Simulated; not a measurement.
## CoSi2 (Fm-3m): phonon-mediated transition temperature

Aim: the phonon-mediated transition temperature of CoSi2 (Fm-3m) at ambient pressure, over a range of μ*. The cell shown first is a relaxed one, from steps not shown here.

Main program and level: unnamed code; DFT PBE, scalar-relativistic, plane waves, PseudoDojo norm-conserving pseudopotentials, in the first sound run; inputs show where later runs differ.

## (1) The cell after earlier relaxation steps

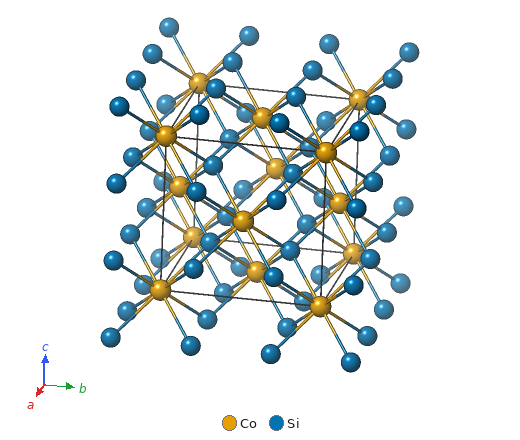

The starting structure, seen slightly off an axis (cobalt orange, silicon blue). This picture shows the conventional cell, with its axes. Some periodic images of atoms are drawn too.

## (2) Coupling and resistivity: PseudoDojo files

The run that gives the couplings also evaluates McMillan's and Allen and Dynes's formulas and, where asked, the Eliashberg equations, over a range of μ*.

input.yaml

```yaml
crystal:
  lattice:
    - [0.0, 2.680158591, 2.680158591]
    - [2.680158591, 0.0, 2.680158591]
    - [2.680158591, 2.680158591, 0.0]
  atoms:
    - { symbol: Co, position: [0.0, 0.0, 0.0] }
    - { symbol: Si, position: [0.25, 0.25, 0.25] }
    - { symbol: Si, position: [0.75, 0.75, 0.75] }
kpoints:
  mp_grid: { grid: [9, 9, 9] }
hamiltonian:
  xc: pbe
  pseudopotentials: { kind: nc, accuracy: standard }
scf:
  occupations: { method: methfessel_paxton, width: 0.2 }
output:
  eigenvalues: true
phonons:
  method: dfpt
  qmesh: [3, 3, 3]
  temperatures: { t_max: 1000, t_step: 50 }
  qpath:
    path:
      - [[0.0, 0.0, 0.0], [0.5, 0.0, 0.5], [0.625, 0.25, 0.625]]
      - [[0.375, 0.375, 0.75], [0.0, 0.0, 0.0], [0.5, 0.5, 0.5], [0.5, 0.25, 0.75], [0.5, 0.0, 0.5]]
    npoints: 6
  electrical_resistivity:
    mesh: [16, 16, 16]
    temperatures: [20.0, 50.0, 80.0, 100.0, 150.0, 200.0, 273.0, 300.0, 400.0, 500.0, 600.0, 800.0]
  superconductivity: { mesh: [16, 16, 16], eliashberg_equations: false }
```

Started as:

```sh
$ dft run input.yaml --threads 16 --pin off --max-ram 92160MiB --backend cuda --events-out ev --progress --plain --runs-dir out --max-vram 78GiB
```

Numbers of over 12 decimals in the logs are rounded to 6 here.

What it wrote:

```text
Engine: dft, aarch64-unknown-linux-gnu
Pseudopotentials: kind: nc
Pseudopotential: Co, nc, valence charge 17, recommended cutoff 1306.14654 eV (normal), Co.nc.paw (PseudoDojo's, or run here from an input of PseudoDojo's; its table is named by hamiltonian.pseudopotentials.accuracy)
Pseudopotential: Si, nc, valence charge 4, recommended cutoff 489.804952 eV (normal), Si.nc.paw (PseudoDojo's, or run here from an input of PseudoDojo's; its table is named by hamiltonian.pseudopotentials.accuracy)
Functional definition: PBE
  parameter kappa = 0.804
  parameter beta = 0.066725
  exchange = pbe_x(kappa = kappa, mu = beta*pi^2/3)
  correlation = pbe_c(beta = beta)
[...]
Crystal: 3 atoms, lattice volume = 38.504 Å³
Basis set: ecut = 1306.14654 eV, 4111 PW (Γ), exchange–correlation on 90×90×90 points (8 copies of the dense FFT grid, shifted against one another)
Bands: 17, of which v1, the nominal top of the filled ones, is band 13 counted from 1 (12 counted from 0)
Symmetry: 48 space group operations
k-points: 35 of 729
Non-local potential: Co, projectors of the file, l = 0: 2, l = 1: 2, l = 2: 2
Non-local potential: Si, projectors of the file, l = 0: 2, l = 1: 2, l = 2: 2
Initial density: superposition of atomic densities (chi_scale 0.1, normalization cell, long waves kept (reshape's long-wave potential 0.00 eV rms))
Initial wavefunctions: pseudopotential atomic-orbital guess
[...]
Functional: x = pbe(κ = 0.804, μ = 0.219515), c = pbe(β = 0.066725)
SCF iter   1: F=—  HF=-4397.440400 eV  |F-HF|=—  |Δ(HF+E_count)|=         —  Δρ=1.27e-1  dr2=8.35e0  ethr=3.10e-3  ⟨swp⟩=5.2  Hψ=3006  notcnv=0
preconditioner: auto → none  [insulator: Δε(μ)=0.142 eV  Ē_g=8.761 eV  σ=0.200 eV  W_gap=0.52  n_scr=14 (ndim 8)  ℏωp=24.7 eV  f_vac=0.000  D(μ)=0.94/eV (n_scr^D=8)  ε∞_Penn≈8.9]
SCF iter   2: F=—  HF=-4403.636439 eV  |F-HF|=—  |Δ(HF+E_count)|=    6.20e0  S|Δr|=    0.00e0  Δρ=4.42e-1  dr2=7.05e1  ethr=3.10e-3  ⟨swp⟩=3.7  Hψ=1712  notcnv=1  recentre
[...]
SCF iter  11: F=-4395.999499 eV  HF=-4395.999499 eV  |F-HF|=0.00e0  |Δ(HF+E_count)|=  2.55e-11  S|Δr|=    0.00e0  Δρ=7.64e-8  dr2=3.61e-13  ethr=1.00e-12  ⟨swp⟩=7.2  Hψ=3150  notcnv=0
SCF 1 converged in 11 iterations: F = -4395.999499 eV  dr2 = 3.61e-13
phonons: the bands overlap, so this run is a metal and interpolates without the dipole-dipole term. If the crystal is really an insulator or semiconductor, its LO-TO splitting is missing
[...]
NSCF: frozen V_eff on 35 k-points, pencils in batches of 32, up to order 68
[...]
NSCF: frozen V_eff on 35 k-points
[...]
DFPT response loops at q = (0, 0, 0) (fractional): preconditioner auto → Kerker (q_TF=auto, 2.539 Å⁻¹) (partly filled bands, converged f_vac=0.001); β = 1.00, the filter's whole step (`scf.mixing.beta` (0.50) is not read by the response loops under this deck's `scf.mixing.preconditioner`; to damp them name `kerker` or `kerker_dos`, under which they read `scf.mixing.beta`, and type it under 1.00, their step now; both keys bind the ground state too); Anderson in place of MSR1; while a model of the screening serves, it and β = 1 on shorter waves in the place of filter and β
[...]
NSCF: frozen V_eff on 35 k-points
[...]
DFPT response loops at q = (0, 0, 0.333333) (fractional): mixed as the last ones told, above
[...]
DFPT response loops at q = (0, 0.333333, 0.333333) (fractional): mixed as the last ones told, above
[...]
DFPT response loops at q = (0, 0.333333, -0.333333) (fractional): mixed as the last ones told, above
[...]
SCF iter   1: F=—  HF=-4397.440400 eV  |F-HF|=—  |Δ(HF+E_count)|=         —  Δρ=1.27e-1  dr2=8.35e0  ethr=3.10e-3  ⟨swp⟩=5.2  Hψ=3006  notcnv=0
SCF iter   2: F=—  HF=-4403.636439 eV  |F-HF|=—  |Δ(HF+E_count)|=    6.20e0  S|Δr|=    0.00e0  Δρ=4.42e-1  dr2=7.05e1  ethr=3.10e-3  ⟨swp⟩=3.7  Hψ=1712  notcnv=1  recentre
SCF iter   3: F=—  HF=-4396.318480 eV  |F-HF|=—  |Δ(HF+E_count)|=    7.32e0  S|Δr|=    0.00e0  Δρ=5.56e-2  dr2=1.58e0  ethr=3.10e-3  ⟨swp⟩=3.5  Hψ=1675  notcnv=0
SCF iter   4: F=—  HF=-4396.012920 eV  |F-HF|=—  |Δ(HF+E_count)|=   3.06e-1  S|Δr|=    0.00e0  Δρ=2.04e-2  dr2=1.07e-1  ethr=3.10e-3  ⟨swp⟩=2.1  Hψ=1045  notcnv=0
[...]
SCF 2 converged in 11 iterations: F = -4395.999499 eV  dr2 = 3.48e-13
[...]
SCF converged after 11 iterations
[...]
Hall coefficient in a weak field at 50 K (a third of the trace): 2.326e-10 m³/C (as a tensor it moves by 5.2 % between the two finest meshes); by each state's relaxation time: 2.036e-10 m³/C; by a constant relaxation time: 2.329e-10 m³/C
  mean free path at 80 K (of a tensor a third of its trace): 125 nm by what each carries, 108 by the Fermi surface alone
  Hall coefficient in a weak field at 80 K (a third of the trace): 2.334e-10 m³/C (as a tensor it moves by 3.9 % between the two finest meshes); by each state's relaxation time: 2.075e-10 m³/C; by a constant relaxation time: 2.326e-10 m³/C
  mean free path at 100 K (of a tensor a third of its trace): 70.0 nm by what each carries, 61.4 by the Fermi surface alone
  Hall coefficient in a weak field at 100 K (a third of the trace): 2.304e-10 m³/C (as a tensor it moves by 3.4 % between the two finest meshes); by each state's relaxation time: 2.086e-10 m³/C; by a constant relaxation time: 2.325e-10 m³/C
  mean free path at 150 K (of a tensor a third of its trace): 28.8 nm by what each carries, 26.2 by the Fermi surface alone
  Hall coefficient in a weak field at 150 K (a third of the trace): 2.227e-10 m³/C (as a tensor it moves by 2.9 % between the two finest meshes); by each state's relaxation time: 2.073e-10 m³/C; by a constant relaxation time: 2.324e-10 m³/C
  mean free path at 200 K (of a tensor a third of its trace): 17.4 nm by what each carries, 16.1 by the Fermi surface alone
  Hall coefficient in a weak field at 200 K (a third of the trace): 2.178e-10 m³/C (as a tensor it moves by 2.8 % between the two finest meshes); by each state's relaxation time: 2.048e-10 m³/C; by a constant relaxation time: 2.324e-10 m³/C
  mean free path at 273 K (of a tensor a third of its trace): 11.1 nm by what each carries, 10.4 by the Fermi surface alone
  Hall coefficient in a weak field at 273 K (a third of the trace): 2.147e-10 m³/C (as a tensor it moves by 2.7 % between the two finest meshes); by each state's relaxation time: 2.028e-10 m³/C; by a constant relaxation time: 2.325e-10 m³/C
  mean free path at 300 K (of a tensor a third of its trace): 9.80 nm by what each carries, 9.22 by the Fermi surface alone
  Hall coefficient in a weak field at 300 K (a third of the trace): 2.142e-10 m³/C (as a tensor it moves by 2.7 % between the two finest meshes); by each state's relaxation time: 2.025e-10 m³/C; by a constant relaxation time: 2.325e-10 m³/C
  mean free path at 400 K (of a tensor a third of its trace): 6.94 nm by what each carries, 6.54 by the Fermi surface alone
  Hall coefficient in a weak field at 400 K (a third of the trace): 2.138e-10 m³/C (as a tensor it moves by 2.5 % between the two finest meshes); by each state's relaxation time: 2.026e-10 m³/C; by a constant relaxation time: 2.328e-10 m³/C
  mean free path at 500 K (of a tensor a third of its trace): 5.42 nm by what each carries, 5.09 by the Fermi surface alone
  Hall coefficient in a weak field at 500 K (a third of the trace): 2.147e-10 m³/C (as a tensor it moves by 2.2 % between the two finest meshes); by each state's relaxation time: 2.036e-10 m³/C; by a constant relaxation time: 2.332e-10 m³/C
  mean free path at 600 K (of a tensor a third of its trace): 4.46 nm by what each carries, 4.18 by the Fermi surface alone
  Hall coefficient in a weak field at 600 K (a third of the trace): 2.163e-10 m³/C (as a tensor it moves by 1.8 % between the two finest meshes); by each state's relaxation time: 2.051e-10 m³/C; by a constant relaxation time: 2.337e-10 m³/C
  mean free path at 800 K (of a tensor a third of its trace): 3.33 nm by what each carries, 3.08 by the Fermi surface alone
  Hall coefficient in a weak field at 800 K (a third of the trace): 2.208e-10 m³/C (as a tensor it moves by 1.4 % between the two finest meshes); by each state's relaxation time: 2.092e-10 m³/C; by a constant relaxation time: 2.350e-10 m³/C
  the resistivity times a path that all electrons share, by the Fermi surface of the deck's mesh alone (a third of the trace): 9.492e-16 Ω·m²
  not converged in the mesh (λ; λ_tr; the resistivity at 20 K by 10.70 %; the resistivity at 50 K by 11.57 %; the resistivity at 80 K by 11.14 %; the resistivity at 100 K by 11.08 %; the resistivity at 150 K by 11.37 %; the resistivity at 200 K by 11.65 %; the resistivity at 273 K by 11.81 %; the resistivity at 300 K by 11.83 %; the resistivity at 400 K by 11.79 %; the resistivity at 500 K by 11.68 %; the resistivity [...]
  vibrations of 27 cells: unjudged by the run; compare a larger repeat
  the changes of the potential over all sites missed a rigid shift's by 0.00 % (the site terms' by 0.00 %)
  at the force constants' own smearing the fine mesh and the k-points of their solves give squared frequencies that differ by 3.7 % of the larger at the most, at (0, 0, 0.3333)
--- Superconductivity: potentials and phonons of a 3×3×3 supercell ---
  pairing by harmonic phonons, in the closed forms alone; spin fluctuations are left out, and so is spin–orbit coupling
           mesh         λ    ħω_log (meV)  μ* declared at (meV)
       16×16×16    0.3952          25.278               31.297
          8×8×8    0.4182          25.348               31.260
          4×4×4    0.3400          26.672               32.233
  λ by the species' shares of the modes' patterns: Co 0.1671, Si 0.2282
  transition temperature on the deck's mesh (K), isotropic and anisotropic, restricted to the Fermi surface (FSR) and over the full bandwidth (FBW), and the last with the density of states resolved in a narrower window:
        μ*   McMillan   Allen–Dynes      iso. FSR      iso. FBW    aniso. FSR    aniso. FBW  narrow window
      0.08      1.805         1.836             -             -             -             -              -
      0.10      1.149         1.167             -             -             -             -              -
      0.12      0.667         0.677             -             -             -             -              -
      0.13      0.487         0.494             -             -             -             -              -
      0.14      0.343         0.348             -             -             -             -              -
      0.16      0.149         0.151             -             -             -             -              -
      0.20      0.012         0.012             -             -             -             -              -
  not judged without the Eliashberg equations: between neighbouring meshes, the two finest first, λ moves by 5.82 % and 18.71 %
  vibrations of 27 cells: unjudged by the run; compare a larger repeat
  the changes of the potential over all sites missed a rigid shift's by 0.00 % (the site terms' by 0.00 %)
  at the force constants' own smearing the fine mesh and the k-points of their solves give squared frequencies that differ by 3.7 % of the larger at the most, at (0, 0, 0.3333)
```

Elapsed: 28 s, on 1 × NVIDIA GB200 with 16 threads of Arm Neoverse V2, shared host; peak memory 4.1 GiB.

Reading the cycles: dr2 is the Hartree energy of the density residual (eV), the measure of convergence; HF is the Harris–Foulkes estimate of the energy, which meets the free energy F at convergence.

This run has no spin polarisation, although Co can carry a moment.

Numbers from this step:

```yaml
volume_per_atom: 12.83 Å³/atom
metallic_on_mesh: yes
gap_on_the_k_mesh: 0 eV
zero_point_energy: 0.1549 eV/cell
share_of_imaginary_modes_in_the_plain_interpolation_between_solved_wavevectors: 0
highest_frequency_solved_or_plainly_interpolated: 382.6 cm⁻¹
debye_temperature_second_moment: 540 K
resistivity_at_300_k: 10.3 μΩ cm
coupling_constant_lambda: 0.3952
density_of_states_at_the_fermi_level: 0.5243 states/eV a spin and cell
log_mean_phonon_energy_omega_log: 25.28 meV
transport_coupling_constant_lambda_tr: 0.3837, 0.3837, 0.3837 (xx, yy, zz)
drude_plasma_energy: 6.267, 6.267, 6.267 eV (xx, yy, zz)
resistivity_times_mean_free_path: 9.492, 9.492, 9.492 × 10⁻¹⁶ Ω m² (xx, yy, zz)
second_moment_phonon_energy_omega: 31.30 meV
```

Transition temperatures:

| μ* | McMillan Tc (K) | Allen–Dynes Tc (K) |
| --- | --- | --- |
| 0.08 | 1.8 | 1.84 |
| 0.1 | 1.15 | 1.17 |
| 0.12 | 0.667 | 0.677 |
| 0.13 | 0.487 | 0.494 |
| 0.14 | 0.343 | 0.348 |
| 0.16 | 0.149 | 0.151 |
| 0.2 | 0.012 | 0.0121 |

## (3) Coupling and resistivity: finite displacements

Finite displacements in a supercell are the other road to force constants and couplings; here with the base functional.

This step: DFT PBE, scalar-relativistic, plane waves, PAW; PAW set soft_1.

Changes to input.yaml since step 2:

```diff
@@ -2,5 +2,5 @@
   lattice:
-    - [0.0, 2.680158591, 2.680158591]
-    - [2.680158591, 0.0, 2.680158591]
-    - [2.680158591, 2.680158591, 0.0]
+    - [0.0, 2.6801166171, 2.6801166171]
+    - [2.6801166171, 0.0, 2.6801166171]
+    - [2.6801166171, 2.6801166171, 0.0]
   atoms:
@@ -13,3 +13,3 @@
   xc: pbe
-  pseudopotentials: { kind: nc, accuracy: standard }
+  pseudopotentials: { kind: paw, paw: { folder: soft_1 } }
 scf:
@@ -19,4 +19,4 @@
 phonons:
-  method: dfpt
-  qmesh: [3, 3, 3]
+  method: fd
+  supercell: [3, 3, 3]
   temperatures: { t_max: 1000, t_step: 50 }
```

What it wrote:

```text
[...]
Crystal: 81 atoms, lattice volume = 1039.573 Å³
Basis set: ecut = 420 eV, 20179 PW (Γ), exchange–correlation on 160×160×160 points (8 copies of the dense FFT grid, shifted against one another)
Bands: 459, of which v1, the nominal top of the filled ones, is band 338 counted from 1 (337 counted from 0)
Symmetry: 1296 space group operations
k-points: 4 of 27
[...]
SCF iter   1: F=—  HF=-172777.680421 eV  |F-HF|=—  |Δ(HF+E_count)|=         —  Δρ=4.93e-8  dr2=1.75e-11  ethr=1.00e-12  ⟨swp⟩=3.0  Hψ=4511  notcnv=0  defer=97
[...]
SCF iter   2: F=-172777.680421 eV  HF=-172777.680421 eV  |F-HF|=1.46e-10  |Δ(HF+E_count)|=  8.73e-11  S|Δr|=    0.00e0  Δρ=2.62e-8  dr2=5.47e-12  ethr=1.00e-12  ⟨swp⟩=17.5  Hψ=8991  notcnv=0
SCF 1 converged in 2 iterations: F = -172777.680421 eV  dr2 = 5.47e-12
[...]
Symmetry: 8 space group operations
k-points: 6 of 27 (time reversal used)
[...]
iter 1 solved again at ethr=8.96e-9 eV; its pass at ethr=3.10e-3 eV (dr2=6.05e-5 eV) is discarded
[...]
SCF iter   9: F=-172777.680379 eV  HF=-172777.680379 eV  |F-HF|=5.82e-11  |Δ(HF+E_count)|=    0.00e0  S|Δr|=    0.00e0  Δρ=1.64e-8  dr2=2.56e-12  ethr=1.00e-12  ⟨swp⟩=4.0  Hψ=10347  notcnv=0
SCF 2 converged in 9 iterations: F = -172777.680379 eV  dr2 = 2.56e-12
[...]
SCF iter   8: F=-172777.680390 eV  HF=-172777.680390 eV  |F-HF|=0.00e0  |Δ(HF+E_count)|=  2.91e-11  S|Δr|=    0.00e0  Δρ=2.09e-8  dr2=3.89e-12  ethr=1.00e-12  ⟨swp⟩=4.0  Hψ=13785  notcnv=0
SCF 3 converged in 8 iterations: F = -172777.680390 eV  dr2 = 3.89e-12
[...]
Crystal: 3 atoms, lattice volume = 38.503 Å³
Basis set: ecut = 420 eV, 749 PW (Γ), exchange–correlation on 54×54×54 points (8 copies of the dense FFT grid, shifted against one another)
Bands: 17, of which v1, the nominal top of the filled ones, is band 13 counted from 1 (12 counted from 0)
[...]
SCF iter   1: F=—  HF=-6400.480118 eV  |F-HF|=—  |Δ(HF+E_count)|=         —  Δρ=1.50e-1  dr2=9.28e0  ethr=3.10e-3  ⟨swp⟩=5.0  Hψ=2979  notcnv=0
[...]
SCF iter   2: F=—  HF=-6399.643852 eV  |F-HF|=—  |Δ(HF+E_count)|=   8.36e-1  S|Δr|=    0.00e0  Δρ=5.90e-2  dr2=2.08e0  ethr=3.10e-3  ⟨swp⟩=2.2  Hψ=1189  notcnv=0
[...]
SCF 4 converged in 10 iterations: F = -6399.173349 eV  dr2 = 8.97e-12
[...]
SCF converged after 2 iterations
[...]
vibrations of 27 cells: unjudged by the run; compare a larger repeat
[...]
--- Superconductivity: potentials and phonons of a 3×3×3 supercell ---
[...]
mesh         λ    ħω_log (meV)  μ* declared at (meV)
       16×16×16    0.3976          25.308               31.316
          8×8×8    0.4203          25.384               31.280
          4×4×4    0.3420          26.735               32.258
  λ by the species' shares of the modes' patterns: Co 0.1672, Si 0.2303
[...]
0.08      1.860         1.892             -             -             -             -              -
      0.10      1.191         1.210             -             -             -             -              -
      0.12      0.697         0.707             -             -             -             -              -
      0.13      0.511         0.518             -             -             -             -              -
      0.14      0.362         0.367             -             -             -             -              -
      0.16      0.160         0.162             -             -             -             -              -
      0.20      0.014         0.014             -             -             -             -              -
[...]
vibrations of 27 cells: unjudged by the run; compare a larger repeat
[...]
```

Run time: 26 s. Hardware: 1 × NVIDIA GB200 with 16 threads; peak memory 3.7 GiB.

This step gave:

* zero-point energy: 0.1545 eV/cell
* highest frequency, solved or plainly interpolated: 380.9 cm⁻¹
* Debye temperature (second moment): 538 K
* resistivity at 300 K: 10.32 μΩ cm
* coupling constant λ: 0.3976
* density of states at the Fermi level: 0.522 states/eV a spin and cell
* log mean phonon energy ħω_log: 25.31 meV
* transport coupling constant λ_tr: 0.3853, 0.3853, 0.3853 (xx, yy, zz)
* Drude plasma energy: 6.27, 6.27, 6.27 eV (xx, yy, zz)
* resistivity times mean free path: 9.503, 9.503, 9.503 × 10⁻¹⁶ Ω m² (xx, yy, zz)
* second-moment phonon energy ħω₂: 31.32 meV

Transition temperatures:

| μ* | McMillan Tc (K) | Allen–Dynes Tc (K) |
| --- | --- | --- |
| 0.08 | 1.86 | 1.89 |
| 0.1 | 1.19 | 1.21 |
| 0.12 | 0.697 | 0.707 |
| 0.13 | 0.511 | 0.518 |
| 0.14 | 0.362 | 0.367 |
| 0.16 | 0.16 | 0.162 |
| 0.2 | 0.0135 | 0.0137 |

(Continued in part 2 of 2.)

[Logs are printed without paths, hosts, clocks, repeated set-up lines and the standing remarks that a program may print on its own settings, such as how far it seeks lower states.]

[Hosts, paths, dates, database ids (printed as entryN), source tags and the programs' standing remarks are cut or masked in the printed files.]
